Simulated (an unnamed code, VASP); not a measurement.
# GeS in two plane-wave programs

Aim: how closely do two programs agree when they are given the same cell, functional and k mesh?

Calculated with the unnamed code; plane waves, with VASP 6.6.1 beside it; single point at PBEsol.

## (1) Starting point

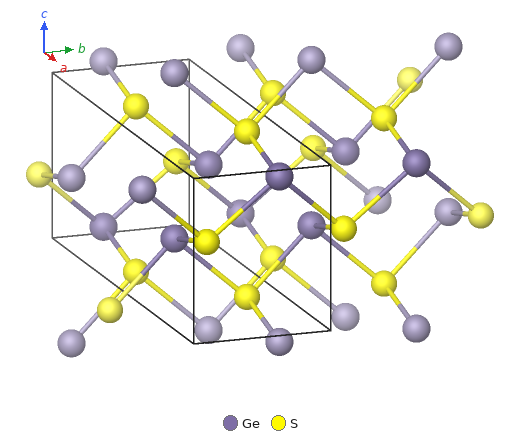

Start, viewed slightly off an axis; germanium purple, sulfur yellow. 1×2×1 cells are drawn. Some periodic images of atoms are drawn too.

## (2) VASP: single point, PBEsol

A single point gives forces, pressure and levels at one fixed geometry, so differences don't come from the geometry; what else differs is listed under the comparison.

Lines of VASP's logs that name or quote its potential files are left out.

The input, INCAR:

```
SYSTEM = GeS
PREC = Accurate
ENCUT = 410
EDIFF = 1E-07
NELM = 100
ISMEAR = 0
SIGMA = 0.01
LREAL = .FALSE.
ALGO = Normal
GGA = PS
NBANDS = 49
LORBIT = 11
LWAVE = .FALSE.
LCHARG = .FALSE.
KPAR = 4
```

The input, POSCAR:

```
GeS
1.0
   10.4810000000      0.0000000000      0.0000000000
    0.0000000000      3.6460000000      0.0000000000
    0.0000000000      0.0000000000      4.2990000000
Ge S
4 4
Direct
    0.1212796500      0.2500000000      0.1254963000
    0.3787203500      0.7500000000      0.6254963000
    0.6212796500      0.2500000000      0.3745037000
    0.8787203500      0.7500000000      0.8745037000
    0.8499604900      0.2500000000      0.5002151500
    0.6500395100      0.7500000000      0.0002151500
    0.3499604900      0.2500000000      0.9997848500
    0.1500395100      0.7500000000      0.4997848500
```

The input, KPOINTS:

```
Automatic mesh
0
Gamma
2 6 5
0 0 0
```

Potentials, in the order of the species: Ge_d and S (PBE family, release 64).

Started as:

```bash
mpirun -np 4 vasp_std
```

Numbers of over 12 decimals in the logs are rounded to 6 here.

What it wrote:

```text
[banner, memory and clock lines left out]
running    4 mpi-ranks, on    1 nodes
 distrk:  each k-point on    1 cores,    4 groups
 distr:  one band on    1 cores,    1 groups

 POSCAR found type information on POSCAR GeS
 POSCAR found :  2 types and       8 ions
|                                                                             |
|               ----> ADVICE to this user running VASP <----                  |
|                                                                             |
|     You enforced a specific xc type in the INCAR file but a different       |
|     [... a line on the potential file left out ...]
|     I HOPE YOU KNOW WHAT YOU ARE DOING!                                     |
|                                                                             |

 LDA part: xc-table for (Slater+PW92), standard interpolation
 POSCAR, INCAR and KPOINTS ok, starting setup
 FFT: planning ... GRIDC
 FFT: planning ... GRID_SOFT
 FFT: planning ... GRID
 WAVECAR not read
 entering main loop
       N       E                     dE             d eps       ncg     rms          rms(c)
DAV:   1     0.858269146588E+03    0.85827E+03   -0.31810E+04  2921   0.326E+03
DAV:   2     0.130490672157E+03   -0.72778E+03   -0.69646E+03  2360   0.886E+02
DAV:   3    -0.276929173722E+02   -0.15818E+03   -0.15162E+03  2766   0.216E+02
DAV:   4    -0.398841414016E+02   -0.12191E+02   -0.12027E+02  2847   0.675E+01
DAV:   5    -0.402766430590E+02   -0.39250E+00   -0.39141E+00  2749   0.127E+01    0.127E+01
DAV:   6    -0.396449332858E+02    0.63171E+00   -0.12480E+00  3313   0.659E+00    0.813E+00
DAV:   7    -0.396135611235E+02    0.31372E-01   -0.53756E-01  3039   0.291E+00    0.132E+00
DAV:   8    -0.396032825156E+02    0.10279E-01   -0.66395E-02  3229   0.189E+00    0.420E-01
DAV:   9    -0.396035059388E+02   -0.22342E-03   -0.75533E-03  2724   0.441E-01    0.155E-01
DAV:  10    -0.396035572552E+02   -0.51316E-04   -0.60023E-04  3204   0.129E-01    0.622E-02
DAV:  11    -0.396035764712E+02   -0.19216E-04   -0.60182E-05  3218   0.516E-02    0.192E-02
DAV:  12    -0.396035757996E+02    0.67164E-06   -0.12950E-05  3013   0.176E-02    0.731E-03
DAV:  13    -0.396035761914E+02   -0.39183E-06   -0.22585E-06  2834   0.885E-03    0.258E-03
DAV:  14    -0.396035760787E+02    0.11271E-06   -0.29248E-07  2204   0.440E-03    0.156E-03
DAV:  15    -0.396035760378E+02    0.40951E-07   -0.94878E-08  1630   0.155E-03
   1 F= -.39603576E+02 E0= -.39603576E+02  d E =-.232781E-17
```

OUTCAR, selected parts (step 2):

```text
ion  position               nearest neighbor table
   1  0.121  0.250  0.125-   8 2.45   8 2.45   7 2.46
   2  0.379  0.750  0.625-   7 2.45   7 2.45   8 2.46
   3  0.621  0.250  0.375-   6 2.45   6 2.45   5 2.46
   4  0.879  0.750  0.875-   5 2.45   5 2.45   6 2.46
   5  0.850  0.250  0.500-   4 2.45   4 2.45   3 2.46
   6  0.650  0.750  0.000-   3 2.45   3 2.45   4 2.46
   7  0.350  0.250  1.000-   2 2.45   2 2.45   1 2.46
   8  0.150  0.750  0.500-   1 2.45   1 2.45   2 2.46

  LATTYP: Found a simple orthorhombic cell.
 ALAT       =     3.6460000000
 B/A-ratio  =     1.1791003840
 C/A-ratio  =     2.8746571585

 Subroutine GETGRP returns: Found  8 space group operations
 (whereof  2 operations were pure point group operations)

The static configuration has the point symmetry S_2 .
 The point group associated with its full space group is D_2h.

 Found     24 irreducible k-points:

   k-points           NKPTS =     24   k-points in BZ     NKDIM =     24   number of bands    NBANDS=     49

   dimension x,y,z NGX =    70 NGY =   24 NGZ =   28
   dimension x,y,z NGXF=   140 NGYF=   48 NGZF=   56

   ENCUT  =  410.0 eV  30.13 Ry    5.49 a.u.  17.30  6.02  7.10*2*pi/ulx,y,z

   NELECT =      80.0000    total number of electrons

 k-points in reciprocal lattice and weights: Automatic mesh
   0.00000000  0.00000000  0.00000000       0.017
   0.50000000  0.00000000  0.00000000       0.017
   0.00000000  0.16666667  0.00000000       0.033
   0.50000000  0.16666667  0.00000000       0.033
   0.00000000  0.33333333  0.00000000       0.033
   0.50000000  0.33333333  0.00000000       0.033
   0.00000000  0.50000000  0.00000000       0.017
   0.50000000  0.50000000  0.00000000       0.017
   0.00000000  0.00000000  0.20000000       0.033
[...]
0.00000000  0.50000000  0.40000000       0.033
   0.50000000  0.50000000  0.40000000       0.033

 average (electrostatic) potential at core
       1 -73.8585       2 -73.8585       3 -73.8585       4 -73.8585       5 -86.6133
       6 -86.6133       7 -86.6133       8 -86.6133

 E-fermi :   4.9234

 k-point     1 :       0.0000    0.0000    0.0000
  band No.  band energies     occupation
    ...
     36       2.8010      2.00000
     37       3.2935      2.00000
     38       3.9951      2.00000
     39       4.0122      2.00000
     40       4.8674      2.00000
     41       5.8918      0.00000
     42       7.4470      0.00000
     43       7.6629      0.00000
     44       7.9050      0.00000
     45       8.0248      0.00000
    ...

 k-point     2 :       0.5000    0.0000    0.0000
  band No.  band energies     occupation
    ...
     36       2.7316      2.00000
     37       3.0428      2.00000
     38       3.0428      2.00000
     39       4.5007      2.00000
     40       4.5007      2.00000
     41       7.2703      0.00000
     42       7.2703      0.00000
     43       7.4905      0.00000
     44       7.4905      0.00000
     45       8.7656      0.00000
    ...

 k-point     3 :       0.0000    0.1667    0.0000
  band No.  band energies     occupation
    ...
     36       2.7704      2.00000
     37       2.9479      2.00000
     38       4.0709      2.00000
     39       4.3627      2.00000
     40       4.6426      2.00000
     41       6.1179      0.00000
     42       7.1056      0.00000
     43       7.7514      0.00000
     44       7.9640      0.00000
     45       8.3980      0.00000
    ...

  Total       -1.7885506     -1.4042417     -1.8977395      0.0000000      0.0000000      0.0000000
  in kB      -17.4431531    -13.6951130    -18.5080361      0.0000000      0.0000000      0.0000000
  external PRESSURE =     -16.5487674 kB  Pullay stress =       0.0000000 kB

  energy-cutoff  :      410.00
  volume of cell :      164.28
      direct lattice vectors                 reciprocal lattice vectors
    10.481000000  0.000000000  0.000000000     0.095410743  0.000000000  0.000000000
     0.000000000  3.646000000  0.000000000     0.000000000  0.274273176  0.000000000
     0.000000000  0.000000000  4.299000000     0.000000000  0.000000000  0.232612235

 POSITION                                       TOTAL-FORCE (eV/Angst)
 -----------------------------------------------------------------------------------
      1.27113      0.91150      0.53951         0.057421      0.000000      0.048107
      3.96937      2.73450      2.68901        -0.057421      0.000000      0.048107
      6.51163      0.91150      1.60999         0.057421     -0.000000     -0.048107
      9.20987      2.73450      3.75949        -0.057421     -0.000000     -0.048107
      8.90844      0.91150      2.15042        -0.026320     -0.000000      0.044645
      6.81306      2.73450      0.00092         0.026320     -0.000000      0.044645
      3.66794      0.91150      4.29808        -0.026320     -0.000000     -0.044645
      1.57256      2.73450      2.14858         0.026320     -0.000000     -0.044645
 -----------------------------------------------------------------------------------
    total drift:                               -0.000000      0.000000     -0.000000

  FREE ENERGIE OF THE ION-ELECTRON SYSTEM (eV)
  ---------------------------------------------------
  free  energy   TOTEN  =       -39.6035760378 eV

  energy  without entropy=      -39.6035760378  energy(sigma->0) =      -39.60357604

 total charge
# of ion       s       p       d       tot
------------------------------------------
    1        1.305   0.803  10.041  12.149
    2        1.305   0.803  10.041  12.149
    3        1.305   0.803  10.041  12.149
    4        1.305   0.803  10.041  12.149
    5        1.349   2.314   0.000   3.663
    6        1.349   2.314   0.000   3.663
    7        1.349   2.314   0.000   3.663
    8        1.349   2.314   0.000   3.663
--------------------------------------------------
tot         10.616  12.470  40.162  63.248

[... 3 further parts left out ...]
```

The run ends at a pressure of -1.65 GPa, with forces up to 0.075 eV/Å.

## (3) the unnamed code: single point, PBEsol

The unnamed code runs on its default PAW (the set named soft_2) files.

The same cell, functional, mesh and smearing now go to the unnamed code, which takes its cutoff from its data sets.

The input, input.yaml:

```yaml
crystal:
  lattice:
    - [10.481, 0.0, 0.0]
    - [0.0, 3.646, 0.0]
    - [0.0, 0.0, 4.299]
  atoms:
    - { symbol: Ge, position: [0.12127965, 0.25, 0.1254963] }
    - { symbol: Ge, position: [0.37872035, 0.75, 0.6254963] }
    - { symbol: Ge, position: [0.62127965, 0.25, 0.3745037] }
    - { symbol: Ge, position: [0.87872035, 0.75, 0.8745037] }
    - { symbol: S, position: [0.84996049, 0.25, 0.50021515] }
    - { symbol: S, position: [0.65003951, 0.75, 0.00021515] }
    - { symbol: S, position: [0.34996049, 0.25, 0.99978485] }
    - { symbol: S, position: [0.15003951, 0.75, 0.49978485] }
hamiltonian:
  xc: pbesol
  pseudopotentials: { kind: paw }
kpoints:
  mp_grid: { grid: [2, 6, 5] }
scf:
  occupations: { method: gaussian, width: 0.01 }
  n_extra_bands: 6
output:
  forces: true
  stress: true
  eigenvalues: true
```

Started as:

```bash
dft run input.yaml --threads 4 --pin off --max-ram 9216MiB --backend cpu --events-out ev --progress --plain --runs-dir out
```

What it wrote:

```text
scf.n_extra_bands = 6 over 40 filled bands (N_el = 80.0): the run solves 46 bands
Engine: dft, x86_64-unknown-linux-gnu
Pseudopotentials: kind: paw
Pseudopotential: Ge, paw, valence charge 14, recommended cutoff 420 eV (normal), Ge.paw
Pseudopotential: S, paw, valence charge 6, recommended cutoff 420 eV (normal), S.paw
Functional definition: PBEsol
  exchange = pbesol_x
  correlation = pbesol_c
Crystal: 8 atoms, lattice volume = 164.281 Å³
Basis set: ecut = 420 eV, 3225 PW (Γ), exchange–correlation on 144×50×60 points (8 copies of the dense FFT grid, shifted against one another)
Bands: 46, of which v1, the nominal top of the filled ones, is band 40 counted from 1 (39 counted from 0)
Symmetry: 8 space group operations
Space group: Pnma (ITA 62), of the structure as read, at distance tolerance 5.5e-5 Å
k-points: 24 of 60
Non-local potential: Ge, projectors of the file, l = 0: 2, l = 1: 2, l = 2: 3, l = 3: 1
Non-local potential: S, projectors of the file, l = 0: 2, l = 1: 2, l = 2: 2
PAW form: soft (Blöchl's): semilocal exchange-correlation on the pseudo side does not see the compensation charge
PAW frozen core: Ge, regenerated for the run's functional, and the local potential with it (the file was generated under x = pbe(κ = 0.804, μ = 0.219515), c = pbe(β = 0.066725))
PAW frozen core: S, regenerated for the run's functional, and the local potential with it (the file was generated under x = pbe(κ = 0.804, μ = 0.219515), c = pbe(β = 0.066725))
PAW one-centre angular grid: Ge, 590 points (default); XC on 64 Gauss nodes
PAW one-centre angular grid: S, 110 points (default); XC on 64 Gauss nodes
Initial density: superposition of atomic densities (neutral atoms: chi_scale 0, normalization atom), corrected by the library's trained network
Initial wavefunctions: pseudopotential atomic-orbital guess
Functional: x = pbesol(κ = 0.804, μ = 0.123457), c = pbesol(β = 0.046)
SCF iter   1: F=—  HF=-20555.979581 eV  |F-HF|=—  |Δ(HF+E_count)|=         —  Δρ=5.23e-3  dr2=8.43e-2  ethr=1.77e-3  ⟨swp⟩=6.6  Hψ=4215  notcnv=0
preconditioner: auto → Resta (q_TF=auto, 2.420 Å⁻¹)  ε∞=3.1  [insulator: Δε(μ)=0.954 eV  Ē_g=17.783 eV  σ=0.010 eV  W_gap=1.00  n_scr=44 (ndim 8)  ℏωp=25.9 eV  f_vac=0.000  D(μ)=0.00/eV (n_scr^D=0)  ε∞_Penn≈3.1]
SCF iter   2: F=—  HF=-20555.955947 eV  |F-HF|=—  |Δ(HF+E_count)|=   2.36e-2  Δρ=1.49e-3  dr2=4.12e-3  ethr=1.05e-4  ⟨swp⟩=2.1  Hψ=1644  notcnv=0  defer=44
SCF iter   3: F=—  HF=-20555.955447 eV  |F-HF|=—  |Δ(HF+E_count)|=   5.00e-4  Δρ=6.32e-4  dr2=5.58e-4  ethr=5.14e-6  ⟨swp⟩=3.0  Hψ=2102  notcnv=0  defer=44
SCF iter   4: F=—  HF=-20555.955515 eV  |F-HF|=—  |Δ(HF+E_count)|=   6.71e-5  Δρ=2.02e-4  dr2=6.08e-5  ethr=6.98e-7  ⟨swp⟩=2.6  Hψ=1959  notcnv=0  defer=44
SCF iter   5: F=—  HF=-20555.955593 eV  |F-HF|=—  |Δ(HF+E_count)|=   7.84e-5  Δρ=4.37e-5  dr2=2.43e-6  ethr=7.60e-8  ⟨swp⟩=2.0  Hψ=2020  notcnv=0  defer=44
SCF iter   6: F=—  HF=-20555.955595 eV  |F-HF|=—  |Δ(HF+E_count)|=   2.31e-6  Δρ=1.19e-5  dr2=1.44e-7  ethr=3.03e-9  ⟨swp⟩=2.0  Hψ=1491  notcnv=0  defer=44
SCF iter   7: F=-20555.955595 eV  HF=-20555.955595 eV  |F-HF|=1.69e-9  |Δ(HF+E_count)|=   1.93e-7  Δρ=1.49e-6  dr2=3.28e-9  ethr=1.25e-10  ⟨swp⟩=8.9  Hψ=4204  notcnv=0
SCF 1 converged in 7 iterations: F = -20555.955595 eV  dr2 = 3.28e-9
  greatest PAW one-centre occupation: 0.998 electrons in one spin orbital (limit 2), on the Ge atom at site 3 (counted from 0), in its partial waves of l = 2
SCF converged after 7 iterations
Free energy (F): -20555.955595 eV
Harris-Foulkes:  -20555.955595 eV  (|F-HF|=1.69e-9)
Internal energy: -20555.955595 eV  (E = F + TS)
E sigma→0 (E₀):  -20555.955595 eV
Fermi energy:    7.959880 eV
--- Per-component energies (eV) ---
  E_band       = -607.258794
  E_kinetic    = 862.697023
  E_local      = -10248.153854  (includes V_loc(G=0)·N_el)
  E_nonlocal   = 1779.092742
  E_hartree    = 4421.130144
  E_xc         = -682.368316
  E_vxc        = -605.056265  (∫ρ·V_xc dr)
  E_paw        = -10234.307124  (= ΣΔE_a)
  E_vpaw       = -1238.096835  (= ΣTr[D̂ρ^β])
  E_aug_tail   = 0.001313  (compensation charges beyond the density's cutoff)
  E_ewald      = -6457.967066
  E_core_change = 3.919542  (= ΣΔE_core)
  E_smearing   = -0.000000  (= −TS)
  E_closure    = -0.000000  (closes the sum)
  Σ components = -20555.955595   (vs F -20555.955595, Δ=0.00e0)
--- Forces (eV/Å), atoms counted from 1 ---
  atom   1  Ge     0.05927645    -0.00000000     0.05232256
  atom   2  Ge    -0.05927645    -0.00000000     0.05232256
  atom   3  Ge     0.05927645     0.00000000    -0.05232256
  atom   4  Ge    -0.05927645     0.00000000    -0.05232256
  atom   5  S     -0.02795394    -0.00000000     0.04692576
  atom   6  S      0.02795394    -0.00000000     0.04692576
  atom   7  S     -0.02795394     0.00000000    -0.04692576
  atom   8  S      0.02795394     0.00000000    -0.04692576
  max |Σ_I F_I| component: 1.04e-17 eV/Å
--- Stress (GPa, compression-positive) ---
       -1.534841       0.000000       0.000000
        0.000000      -1.131225      -0.000000
        0.000000      -0.000000      -1.658784
  P = ⅓ Tr σ = -1.4416 GPa (-14.416 kbar)
--- Band table (eV; the first three rows and the last of 24) ---
  k-point 0: bands = [... 36 lower, 5.8791, 6.5694, 6.5916, 7.4463, 8.4735, 10.0180, 10.2364, 10.4859, ... 2 higher]
  k-point 1: bands = [... 36 lower, 5.9849, 6.0620, 7.1744, 7.2925, 8.6975, 9.5854, 10.1483, 10.2766, ... 2 higher]
  k-point 2: bands = [... 36 lower, 6.0619, 7.0280, 7.1518, 7.3463, 8.8816, 9.5435, 9.6275, 9.7109, ... 2 higher]
  k-point 23: bands = [... 36 lower, 5.9805, 5.9805, 5.9805, 5.9805, 10.2834, 10.2834, 10.2834, 10.2834, ... 2 higher]
```

Wall time 2.1 s (4 threads of Intel Xeon 6975P-C (Granite Rapids), shared host); peak memory 0.6 GiB; 6.8 s of CPU time.

The run ends at a pressure of -1.44 GPa, with forces up to 0.079 eV/Å.

## (4) Differences

Known differences besides the PAW data sets themselves: the cutoff is 420 eV in the unnamed code and 410 eV in VASP; the unnamed code makes its cores anew for this functional, VASP keeps those of its PBE data sets; VASP leaves aspherical gradient terms in its spheres out (LASPH is not set), the unnamed code keeps them. Total energies have different zeros and are not compared.

The two programs side by side:

```tsv
quantity	unnamed code	VASP	difference
pressure (GPa)	-1.44	-1.65	+0.21
gap on the k mesh (eV)	1.027	1.024	+0.003
```

Forces (eV/Å; atoms numbered as in POSCAR):

```tsv
atom	unnamed code x, y, z	VASP x, y, z
Ge1	0.059, 0.000, 0.052	0.057, 0.000, 0.048
Ge2	-0.059, 0.000, 0.052	-0.057, 0.000, 0.048
Ge3	0.059, 0.000, -0.052	0.057, 0.000, -0.048
Ge4	-0.059, 0.000, -0.052	-0.057, 0.000, -0.048
S5	-0.028, 0.000, 0.047	-0.026, 0.000, 0.045
S6	0.028, 0.000, 0.047	0.026, 0.000, 0.045
S7	-0.028, 0.000, -0.047	-0.026, 0.000, -0.045
S8	0.028, 0.000, -0.047	0.026, 0.000, -0.045
```

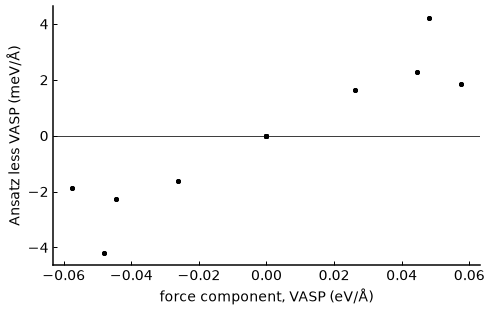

Difference of the force components against their size.

The forces differ by 2.2 meV/Å r.m.s., which is 5.9 % of the r.m.s. force of 0.04 eV/Å (both taken over all components).

## (5) Summary of results

* r.m.s. force difference (single point, PBEsol): 2.2 meV/Å

What this shows: The r.m.s. force difference is 2.2 meV/Å (single point, PBEsol), within the 12 meV/Å picked in this series as the mark of a large difference. 1 further run on this material is not shown. Differences of this kind measure data sets and numerical settings, not the functional's error against experiment.

[Lines on the potential files, build, host, timing and source positions are cut from VASP's logs without a mark.]

[Logs are printed without paths, hosts, clocks, repeated set-up lines and the standing remarks that a program may print on its own settings, such as how far it seeks lower states.]

[Hosts, paths, dates, database ids (printed as entryN), source tags and the programs' standing remarks are cut or masked in the printed files.]
